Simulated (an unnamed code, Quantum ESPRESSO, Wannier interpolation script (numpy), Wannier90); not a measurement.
# FeCo: Hall conductivities by two programs, part 2 of 2

The same cell of FeCo goes through two programs. Which numbers are robust?

unnamed code, and Quantum ESPRESSO with Wannier90; PBEsol, plane waves, spinors with spin–orbit coupling; Wannier interpolation.

So far. Step 4 (Sums over the zone): On the meshes from coarse to fine the spin Hall component z:xy at 300 K reads 2, -3 and -2 (hbar/e) S/cm. The value is small, and the last step changes it by about 1. Step 5 (SCF on spinors, Quantum ESPRESSO): The run ends ferromagnetic, in the typed pattern.

## Step 8: Wannier90

Level of this step: PBEsol plane-wave DFT on spinors with spin-orbit coupling, PseudoDojo norm-conserving fully relativistic potentials; Wannier functions (Wannier90).

The subspace is chosen for smoothness across the zone with the frozen states kept; with no localisation steps the functions are the projections of the trial orbitals on that subspace.

w.win

```
num_wann = 36
num_bands = 74
exclude_bands = 1-16
dis_win_max = 68.15
dis_froz_max = 21.2
dis_num_iter = 100
dis_conv_tol = 1e-7
dis_mix_ratio = 0.8
num_iter = 0
conv_tol = 1e-6
conv_window = 4
num_print_cycles = 50
guiding_centres = true
spinors = true
spn_formatted = true
write_u_matrices = true
begin projections
f=0.500000,0.500000,0.500000:s;p;d
f=0.000000,0.000000,0.000000:s;p;d
end projections
begin unit_cell_cart
ang
 2.85700000 0.00000000 0.00000000
 0.00000000 2.85700000 0.00000000
 0.00000000 0.00000000 2.85700000
end unit_cell_cart
begin atoms_frac
Fe 0.50000000 0.50000000 0.50000000
Co 0.00000000 0.00000000 0.00000000
end atoms_frac
mp_grid = 5 5 5
begin kpoints
 0.0000000000 0.0000000000 0.0000000000
 0.0000000000 0.0000000000 0.2000000000
 0.0000000000 0.0000000000 0.4000000000
 ... (the rest of the uniform mesh)
end kpoints
```

On the command line:

```sh
OMP_NUM_THREADS=1 mpirun -n 4 wannier90.x w > wannier90.out
```

Log:

```text
[excerpt: banners, tables of k-points and intermediate centres left out]
                                    SYSTEM
                                    ------
                              Lattice Vectors (Ang)
                    a_1     2.857000   0.000000   0.000000
                    a_2     0.000000   2.857000   0.000000
                    a_3     0.000000   0.000000   2.857000
                   Unit Cell Volume:      23.32012  (Ang^3)
                        Reciprocal-Space Vectors (Ang^-1)
                    b_1     2.199225   0.000000   0.000000
[...]
 All done: wannier90 exiting
```

Read from the output:

* gauge-invariant spread: 19.65 Å²
* diagonal spread: 2.24e-6 Å²
* off-diagonal spread: 16.34 Å²
* total spread: 35.99 Å²

Interpolated by postw90 (geninterp) along a path through the zone, the model misses the run's bands near the Fermi energy by 8 meV r.m.s. (85 meV at most).

## Step 9: Berry-phase sums

The same sums are made on Wannier90's model.

A script takes Wannier90's subspace and gauge as they are, with no iterations of its own, and reads the exact spin matrices. Pairs of states closer than 0.02 eV are damped in the spin and orbital sums (the key broadening serves the optics alone). Meshes are rounded to multiples of the Wannier mesh, and the results are averaged over the point group, which imposes its zeros and equalities. Vectors are given as (σ_yz, σ_zx, σ_xy). The axis is that of the majority spin, which the programs print as a positive magnetization (up less down electrons); the magnetic moment of electrons points against their spin, so papers that count along it give the other sign.

berry.in

```
seed = w
model = wannier90
reduce_mesh = true
fermi_energy = 18.20152
temperature = 300
threads = 4
electrons = 17
moments = 0.000 -0.000 2.846  -0.000 -0.000 1.807
meshes = 35 35 35  75 75 75  110 110 110
outer_window = 8.88 68.15
frozen_window = 8.88 21.2
broadening = 0.1
plane = -0.5 -0.5 -0.0  1 0 0  0 1 0
plane_points = 61
node_window = 0.2
node_mesh = 14
```

On the command line:

```sh
python berry.py berry.in
```

Log:

```text
Wannier interpolation of Berry-phase quantities

 bands 74, functions 36, k-points 125 (5 5 5), neighbours 6
 states in the outer window: 64 to 73; frozen: 20 to 24
 subspace: Omega_I = 19.6500 A^2 [...]; least singular value of the projections 2.52e-01; [...]; share on the trial orbitals 0.9807
 total spread 35.9932 A^2
   n      centre (A)                     spread (A^2)
   1    1.4285    1.4285    1.4285     1.6543
   2    1.4285    1.4285    1.4285     1.6899
   3    1.4285    1.4285    1.4285     1.5855
   4    1.4285    1.4285    1.4285     1.6238
   5    1.4285    1.4285    1.4285     1.5855
   6    1.4285    1.4285    1.4285     1.6238
[...]
sums are averaged over 16 operations of the point group (8 with time reversal)
 Fermi level of the model for 17 electrons at 300 K: 18.2147 eV (+13 meV from the typed one)
 model ready after 81 s

 anomalous Hall conductivity at the Fermi level (S/cm)
   mesh            T = 0: yz          zx          xy    |  T: yz          zx          xy       seconds   points summed
   35   35   35          0.0         0.0      -220.2  |         0.0         0.0      -253.8     123.4     42875
   75   75   75          0.0         0.0      -296.0  |         0.0         0.0      -280.8     102.0     36000
  110  110  110          0.0         0.0      -269.3  |         0.0         0.0      -278.1     303.8    117000
 mesh 35 35 35: spin Hall z:xy x:yz y:zx       0.2     524.6     610.9; orbital    1712.7    1617.9    1624.3; Nernst   0.000   0.000   0.319
 mesh 75 75 75: spin Hall z:xy x:yz y:zx      -3.8     470.6     574.9; orbital    1668.1    1625.7    1581.0; Nernst   0.000   0.000   0.292
 mesh 110 110 110: spin Hall z:xy x:yz y:zx      -2.6     496.8     599.4; orbital    1696.2    1654.8    1609.4; Nernst   0.000   0.000   0.399
 largest part removed by the averaging on the shifted mesh 35 35 35 (noise of model and mesh): ahc 2, shc 74, ohc 61

 at the Fermi level, T = 300 K: states below 17.000, density of states 1.334 /eV a cell
 anomalous Nernst conductivity yz zx xy (A/(m K)):     0.000     0.000     0.399
 plasma energies xx yy zz (eV):    6.229    6.229    6.159
 spin moment of the model (muB):    0.000    0.000    4.590
 orbital moment about the atoms (muB):   0.0000   0.0000   0.1498
 spin Hall conductivity ((hbar/e) S/cm); rows current, columns field
   x         0.0        0.0        0.0
             0.0        0.0      496.8
             0.0     -599.4        0.0
   y         0.0        0.0     -496.8
             0.0        0.0        0.0
           599.4        0.0        0.0
   z         0.0       -2.6        0.0
             2.6        0.0        0.0
             0.0        0.0        0.0
 orbital (atom-centred) Hall conductivity ((hbar/e) S/cm); rows current, columns field
   x         0.0        0.0        0.0
             0.0        0.0     1654.8
             0.0    -1609.4        0.0
   y         0.0        0.0    -1654.8
             0.0        0.0        0.0
          1609.4        0.0        0.0
   z         0.0     1696.2        0.0
         -1696.2        0.0        0.0
             0.0        0.0        0.0
[...]
curvature map on 61 x 61 points: largest |Omega| x y z (A^2)        0.0        0.0       21.8

 touching points of neighbouring bands within 0.2 eV: 7 found (15 s; the search isn't exhaustive)
    k (fractional)              lower band  E-EF (eV)  Chern number
   0.3772  -0.0116   0.0000       19      -0.009 line or unresolved
  -0.0116   0.3772   0.0000       19      -0.009 line or unresolved
  -0.3602  -0.0163   0.0000       19       0.058 line or unresolved
  -0.0163  -0.3602   0.0000       19       0.058 line or unresolved
  -0.0121   0.3745   0.0000       19       0.001 line or unresolved
   0.3745  -0.0121   0.0000       19       0.001 line or unresolved
   0.0000   0.0000   0.4458       20      -0.178 line or unresolved

 done after 641 s
```

Wall time 11 min (4 threads); peak memory 0.59 GiB; 37 min of CPU time.

The model follows the run's bands within 1.5 eV of the Fermi energy to 8 meV r.m.s. and 85 meV at worst, inside the 50 and 400 meV that were set as limits.

On the meshes from coarse to fine the Hall conductivity along the spin axis at 300 K reads -254, -281 and -278 S/cm. The last step changes it by under 1 %, so at the Fermi energy the sum has settled for this model.

On the meshes from coarse to fine the spin Hall component z:xy at 300 K reads 0, -4 and -3 (hbar/e) S/cm. The value is small, and the last step changes it by about 1.

## Step 10: The two chains compared

Potentials: norm-conserving in the unnamed code, norm-conserving in Quantum ESPRESSO (the same PseudoDojo files). Cutoffs 1040 and 1115.7 eV, self-consistent meshes 7×7×7 and 7×7×7, smearing 0.05 and 0.05 eV.

| quantity | unnamed code | Quantum ESPRESSO |
| --- | --- | --- |
| Hall conductivity along the spin axis (S/cm) | -289 | -278 |
| Nernst conductivity along the spin axis (A/(m K)) | 0.36 | 0.4 |
| spin Hall conductivity ((hbar/e) S/cm) | -2 | -3 |
| miss along the path near the Fermi energy, r.m.s. (eV) | 0.005910 | 0.008 |

The runs together. Anomalous Hall conductivity against shift of the Fermi energy, zero at the neutral filling:

| shift of the Fermi energy (eV) | unnamed code (S/cm) | Quantum ESPRESSO (S/cm) |
| --- | --- | --- |
| -1.50 | 1349 | 1350 |
| -1.25 | -224 | -260 |
| -1.00 | -297 | -264 |
| -0.75 | -191 | -140 |
| -0.50 | -132 | -130 |
| -0.25 | -181 | -225 |
| 0.00 | -289 | -278 |
| 0.25 | 18.8 | -4.6 |
| 0.50 | -427 | -466 |
| 0.75 | -33.3 | -1.8 |
| 1.00 | -1131 | -78.7 |
| 1.25 | 53.6 | 48.6 |
| 1.50 | 80.5 | 62.6 |

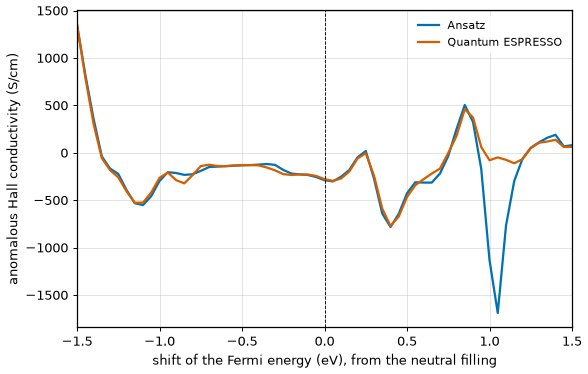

Anomalous Hall conductivity, plotted against shift of the Fermi energy.

## Step 11: By hand

The volume an atom is 11.66 Å³, and its cube root, d = 2.27 Å, serves as a length scale. One conductance quantum over that length gives (e²/h)/d = 3.874×10⁻⁵ S / 2.27×10⁻⁸ cm = 1707 S/cm. The computed -278 S/cm is -0.16 of that. For a sample with a resistivity of 50 μΩ cm (σ = 2×10⁴ S/cm, a value assumed for the example) the Hall angle would be -278/20000 = -1.4 %.

## Step 12: Results

```
Hall conductivity along the spin axis, unnamed          : -289 S/cm
Hall conductivity along the spin axis, Quantum ESPRESSO : -278 S/cm
spin Hall conductivity, unnamed                         : -2 (hbar/e) S/cm
spin Hall conductivity, Quantum ESPRESSO                : -3 (hbar/e) S/cm
```

In words: The Hall conductivities, -289 and -278, differ by 3.8 % of the larger. At the Fermi energy the spin Hall values are small in both programs, -2 and -3. In doubt for the unnamed code: the spin Hall value (its sign changes between the meshes; on the coarsest mesh the averaging over the point group removed a part that isn't small against it). A shift of the Fermi energy by ±0.1 eV moves the largest component of the unnamed-code model between -302 and -234 S/cm. Leaving out the off-diagonal position elements (the tight-binding limit) moves the Hall vector by 1.5 %. The Nernst value follows the slope of the Hall curve: the Mott formula on that slope gives 0.34 A/(m K) against 0.36 from the full integral. In doubt for Quantum ESPRESSO: the spin Hall value (its sign changes between the meshes; on the coarsest mesh the averaging over the point group removed a part that isn't small against it). Over the scan the two curves (xy) lie furthest apart at a shift of 1.05 eV (-1690 against -48.7), which is 97 % of the larger curve's peak. Both models are summed by one script on like meshes, so this tests the states and the Wannier functions, not the sum. The spin operators differ too: projected for the unnamed code, exact for Quantum ESPRESSO. postw90, at 0 K, on coarse meshes and at the typed Fermi energy, gives a spin Hall component z:xy of -26.1 on 25×25×25; sums at 0 K on such meshes scatter, so these are rough checks. The self-consistent runs give net moments of 4.54 and 4.54 μB a cell. In the results only the spin Hall component with the spin along the moments is given; where spin–orbit splittings are small, it also hangs on the damping of close pairs (0.02 eV here). Only the intrinsic part is computed; wherever there are carriers, scattering adds side-jump and skew parts of either sign. The typed magnetic state was kept; it was not shown to be the lowest, and a real sample may order otherwise.

[Logs and program files are shortened in this print: banners, set-up blocks, solver, clock and traceback lines can be left out without a mark of their own.]

[Logs are printed without paths, hosts, clocks, repeated set-up lines and the standing remarks that a program may print on its own settings, such as how far it seeks lower states.]

[Hosts, paths, dates, database ids (printed as entryN), source tags and the programs' standing remarks are cut or masked in the printed files.]

[Where a cell is said to come from a database of computed structures, the database is the Materials Project.]

[Lattice constants of own cells that a recipe calls measured were typed without a cited source.]

[This study's Quantum ESPRESSO runs used version 7.5.]
